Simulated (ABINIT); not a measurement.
# Vibrational modes of SnS₂

Berndtite-2T (SnS₂), trigonal, space group P3̄m1 (No. 164), with a = 3.635 Å and c = 5.693 Å. The arrows show how the atoms move in three of the vibrations at the zone centre; half a period later all arrows turn round. Modes computed with LDA in ABINIT (a plane-wave cutoff of 871 eV and 9 × 9 × 6 k-points), at the computed lattice constants.

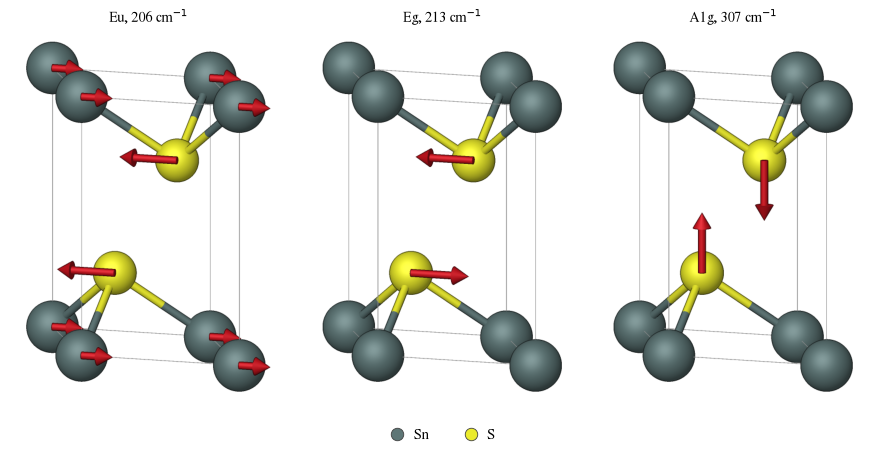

- The Eu mode at 206 cm⁻¹ is twofold, so the motion can also point elsewhere; in it S has 65 % of the kinetic energy.
- The Eg mode at 213 cm⁻¹ is twofold, so the motion can also point elsewhere; in it only S atoms move.
- The A1g mode at 307 cm⁻¹: the Sn atom stays at rest and the S atoms move.

Wall times in the study that this comes from, which may hold more runs than are used here (ABINIT, LDA, SnS2, 3 atoms, k-mesh 9×9×6, cutoff 32 Ha), on shared hosts:

| run | hardware | wall time |
| --- | --- | --- |
| single point | 4 MPI ranks of Arm Neoverse V1 | 37 s |
| zone-centre linear response | 4 MPI ranks of Arm Neoverse V1 | 16 min |
| zone-centre analysis | 1 thread of Arm Neoverse V1 | 0.53 s |

Each time is that of one step. Some steps read the files of earlier runs, which need not all be listed here.
